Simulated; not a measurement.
## ScPt: single-point calculation

The run: single-point calculation of ScPt (2 atoms in the cell). Method and program: DFT PBEsol, scalar-relativistic, plane waves, PAW, no spin polarisation.

The structure derives from an entry of the Crystallography Open Database. It belongs to a series of runs on one base structure; here: atom 1 (Sc) moved by (-0.300, +0.000) A along [1 1 0] and z. Figures and captions count atoms from 1; the log counts them from 0 in places.

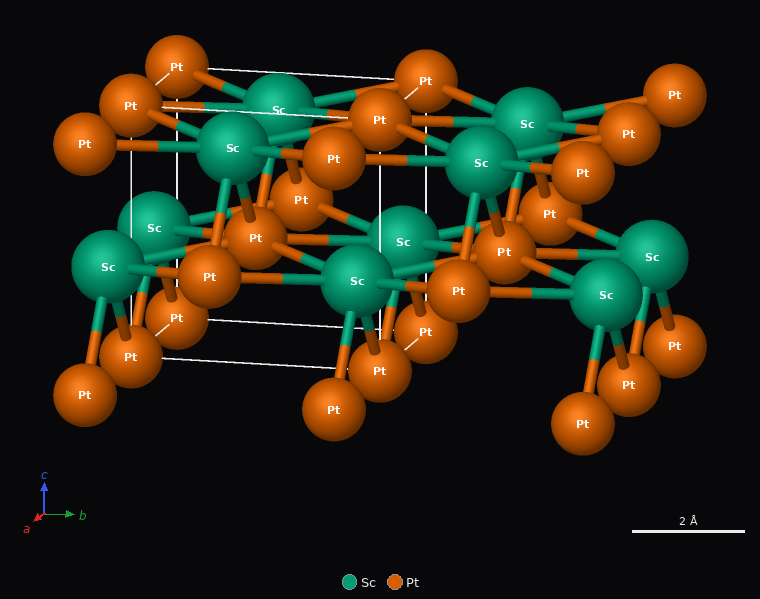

*The structure as given in the input (ball-and-stick view of the cell 2 times as large as that of the calculation, set on its symmetry axes, repeated 2 × 2 × 1, seen slightly off an axis). An atom can appear more than once, as a periodic image.*

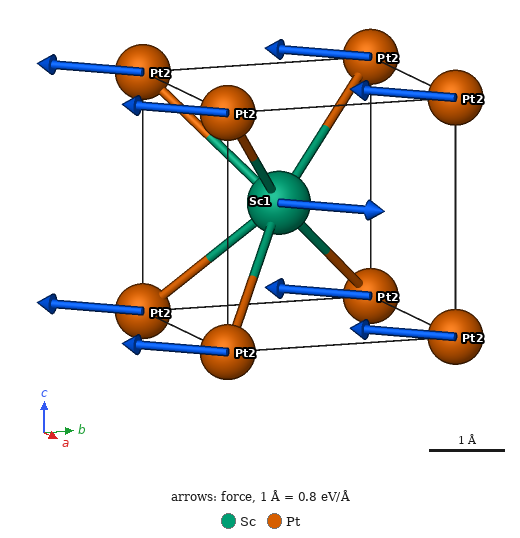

*Forces on the atoms as blue arrows (ball-and-stick view of the cell of the calculation, seen slightly off an axis; atoms are numbered from 1 in the order of the input).*

The largest act on Sc1 (1.26 eV/Å); Pt2 (1.26 eV/Å). The geometry is not a stationary point of this energy.

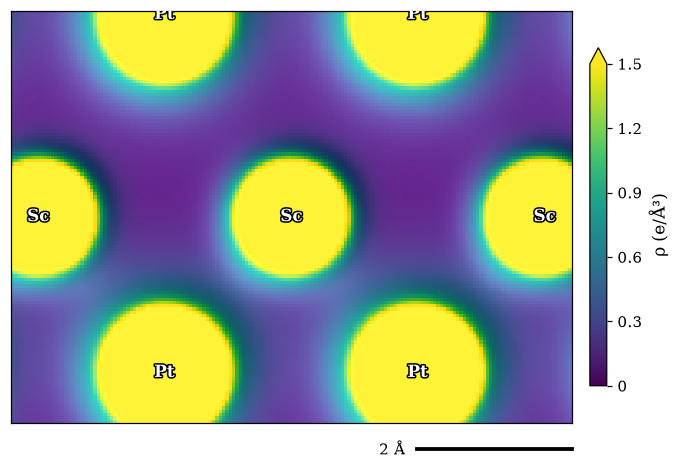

*Valence pseudo-density on the (010) plane of the conventional cell.*

Atoms in the plane: Sc and Pt. Sc–Pt (2.59 Å): the density is about 0.41 e/Å³ at the midpoint. Away from the nuclei the density in this plane falls to 0.1 e/Å³ at its lowest. The fields are those of the smooth PAW valence density.

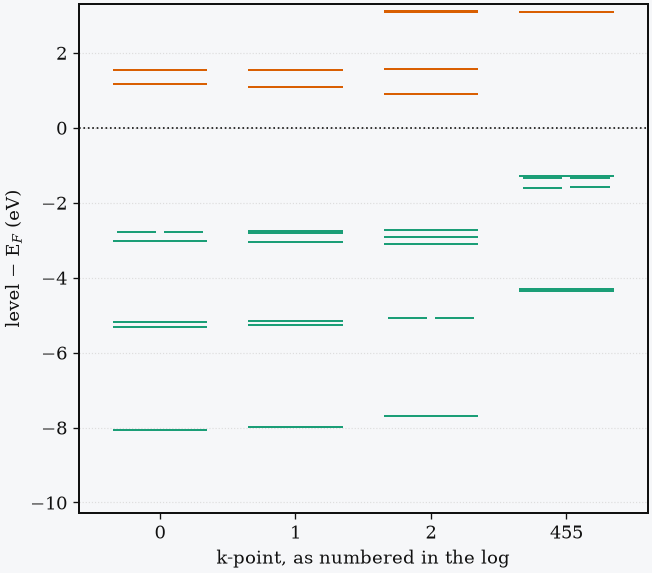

*Kohn–Sham levels near the Fermi level (dotted) at the few k-points that the log prints; levels within 0.02 eV of each other stand side by side.*

The system is metallic on the full mesh.

The input that produced these results follows, with the program's output.

## Input
```yaml
crystal:
  lattice:
    - [3.27, 0.0, 0.0]
    - [0.0, 3.27, 0.0]
    - [0.0, 0.0, 3.27]
  atoms:
    - { symbol: Sc, position: [0.4351278182, 0.4351278182, 0.5] }
    - { symbol: Pt, position: [0.0, 0.0, 0.0] }
basis:
  ecutwfc: 420
kpoints:
  mp_grid: { grid: [14, 14, 14] }
hamiltonian:
  xc: pbesol
scf:
  occupations: { method: gaussian, width: 0.15 }
output:
  forces: true
  stress: true
  eigenvalues: true
  write_density: true
  write_potential: true
  elf: true
  volumetric_format: npy
```

Command:
```bash
dft run input.yaml --threads 1 --pin off --max-ram 2560MiB --backend cpu --events-out ev --progress --plain --runs-dir out
```

## What the program printed
```
Engine: dft, aarch64-unknown-linux-gnu
Pseudopotentials: kind: paw
Pseudopotential: Sc, paw, valence charge 11, recommended cutoff 420 eV (normal), Sc.paw
Pseudopotential: Pt, paw, valence charge 18, recommended cutoff 420 eV (normal), Pt.paw
Functional definition: PBEsol
  exchange = pbesol_x
  correlation = pbesol_c
Crystal: 2 atoms, lattice volume = 34.966 Å³
Basis set: ecut = 420 eV, 691 PW (Γ), exchange–correlation on 48×48×48 points (8 copies of the dense FFT grid, shifted against one another)
Bands: 19, of which v1, the nominal top of the filled ones, is band 15 counted from 1 (14 counted from 0)
Symmetry: 4 space group operations
Space group: Amm2 (ITA 38), of the structure as read, at distance tolerance 3.3e-5 Å
k-points: 456 of 2744 (time reversal used)
Non-local potential: Sc, projectors of the file, l = 0: 3, l = 1: 2, l = 2: 3, l = 3: 1
Non-local potential: Pt, projectors of the file, l = 0: 3, l = 1: 2, l = 2: 2, l = 3: 1
PAW form: soft (Blöchl's): semilocal exchange-correlation on the pseudo side does not see the compensation charge
PAW frozen core: Sc, regenerated for the run's functional, and the local potential with it (the file was generated under x = pbe(κ = 0.804, μ = 0.2195149727645171), c = pbe(β = 0.06672455060314922))
PAW frozen core: Pt, regenerated for the run's functional, and the local potential with it (the file was generated under x = pbe(κ = 0.804, μ = 0.2195149727645171), c = pbe(β = 0.06672455060314922))
PAW one-centre angular grid: Sc, 590 points (default); XC on 64 Gauss nodes
PAW one-centre angular grid: Pt, 590 points (default); XC on 64 Gauss nodes
Initial density: superposition of atomic densities (neutral atoms: chi_scale 0, normalization atom), corrected by the library's trained network
Initial wavefunctions: pseudopotential atomic-orbital guess
Functional: x = pbesol(κ = 0.804, μ = 0.12345679012345678), c = pbesol(β = 0.046)
SCF iter   1: F=—  HF=-14497.442239 eV  |F-HF|=—  |Δ(HF+E_count)|=         —  Δρ=7.11e-3  dr2=1.90e-2  ethr=1.77e-3  ⟨swp⟩=4.2  Hψ=33827  notcnv=0
preconditioner: auto → none  [metal: Δε(μ)=0.009 eV  Ē_g=5.761 eV  σ=0.150 eV  W_gap=0.04  n_scr=6 (ndim 8)  ℏωp=22.6 eV  f_vac=0.000  D(μ)=1.03/eV (n_scr^D=6)  sad-step TF]
SCF iter   2: F=—  HF=-14497.438763 eV  |F-HF|=—  |Δ(HF+E_count)|=   3.48e-3  Δρ=3.67e-3  dr2=5.22e-3  ethr=6.55e-5  ⟨swp⟩=1.3  Hψ=12634  notcnv=0
SCF iter   3: F=—  HF=-14497.437362 eV  |F-HF|=—  |Δ(HF+E_count)|=   1.40e-3  Δρ=3.17e-4  dr2=2.66e-5  ethr=1.80e-5  ⟨swp⟩=2.0  Hψ=11429  notcnv=0
SCF iter   4: F=—  HF=-14497.437365 eV  |F-HF|=—  |Δ(HF+E_count)|=   2.87e-6  Δρ=4.53e-5  dr2=6.22e-7  ethr=9.18e-8  ⟨swp⟩=2.6  Hψ=14713  notcnv=0
SCF iter   5: F=—  HF=-14497.437365 eV  |F-HF|=—  |Δ(HF+E_count)|=   1.23e-7  Δρ=1.66e-5  dr2=1.10e-7  ethr=2.14e-9  ⟨swp⟩=2.0  Hψ=12912  notcnv=0
SCF iter   6: F=-14497.437365 eV  HF=-14497.437365 eV  |F-HF|=2.93e-9  |Δ(HF+E_count)|=   3.78e-8  Δρ=3.13e-6  dr2=4.24e-9  ethr=3.45e-10  ⟨swp⟩=7.7  Hψ=47622  notcnv=0
SCF 1 converged in 6 iterations: F = -14497.437365 eV  dr2 = 4.24e-9
  greatest PAW one-centre occupation: 1.000 electrons in one spin orbital (limit 2), on the Pt atom at site 1 (counted from 0), in its partial waves of l = 0
SCF converged after 6 iterations
Free energy (F): -14497.437365 eV
Harris-Foulkes:  -14497.437365 eV  (|F-HF|=2.93e-9)
Internal energy: -14497.425732 eV  (E = F + TS)
E sigma→0 (E₀):  -14497.431548 eV
Entropy (-TS):   -0.011633 eV (-5.816 meV/atom)
Fermi energy:    17.014937 eV
--- Per-component energies (eV) ---
  E_band       = -335.993179
  E_kinetic    = 903.074915
  E_local      = -2533.476251  (includes V_loc(G=0)·N_el)
  E_nonlocal   = 285.142847
  E_hartree    = 925.766944
  E_xc         = -365.993443
  E_vxc        = -433.994606  (∫ρ·V_xc dr)
  E_paw        = -10248.644255  (= ΣΔE_a)
  E_vpaw       = -408.274069  (= ΣTr[D̂ρ^β])
  E_aug_tail   = 0.000185  (compensation charges beyond the density's cutoff)
  E_ewald      = -3463.712679
  E_core_change = 0.416006  (= ΣΔE_core)
  E_smearing   = -0.011633  (= −TS)
  E_closure    = 0.000000  (closes the sum)
  Σ components = -14497.437365   (vs F -14497.437365, Δ=0.00e0)
--- Forces (eV/Å), atoms counted from 1 ---
  atom   1  Sc     0.89051823     0.89051823     0.00000000
  atom   2  Pt    -0.89043106    -0.89043106     0.00000000
  max |Σ_I F_I| component: 8.72e-5 eV/Å
--- Stress (GPa, compression-positive) ---
        2.305244       2.507985       0.000000
        2.507985       2.305244       0.000000
        0.000000       0.000000       3.159665
  P = ⅓ Tr σ = 2.5901 GPa (25.901 kbar)
--- Band table (eV; the first three rows and the last of 456) ---
  k-point 0: bands = ["-81.6768", "-35.8645", "-35.8637", "-35.8277", "-32.4297", "-11.0773", "-11.0666", "-11.0615", "8.9461", "11.6914", "11.8308", "13.9882", "14.2350", "14.2386", "18.1714", "18.5454", "20.3877", "20.4164", "20.7570"]
  k-point 1: bands = ["-81.6768", "-35.8672", "-35.8631", "-35.8276", "-32.4281", "-11.0768", "-11.0742", "-11.0658", "9.0405", "11.7529", "11.8548", "13.9690", "14.2029", "14.2501", "18.0994", "18.5597", "20.3146", "20.4021", "20.5691"]
  k-point 2: bands = ["-81.6767", "-35.8738", "-35.8623", "-35.8271", "-32.4236", "-11.1096", "-11.0754", "-11.0637", "9.3165", "11.9245", "11.9312", "13.9190", "14.1117", "14.2792", "17.9201", "18.5701", "20.1036", "20.1375", "20.3660"]
  k-point 455: bands = ["-81.6743", "-35.8962", "-35.8919", "-35.8583", "-32.3693", "-11.2658", "-11.2536", "-11.2497", "12.6615", "12.7022", "12.7246", "15.4111", "15.4259", "15.6741", "15.6759", "15.7363", "20.1018", "20.8264", "20.8371"]
```

## Results in brief

- outcome: converged
- space group (tolerance 0.01 Å): Amm2 (38)
- electrons treated: 29
- free energy: −14497.4374 eV
- Fermi energy: 17.015 eV
- gap on the k-point mesh: none (metallic)
- pressure: 2.59 GPa
- largest force (length of the vector): 1.259 eV/Å
- hardware: 1 thread of Arm Neoverse V2, 24 GiB of memory available, shared host
- wall time: 26 s
- peak memory: 0.56 GiB

## Remarks

Spin–orbit coupling is left out, which matters for Pt.
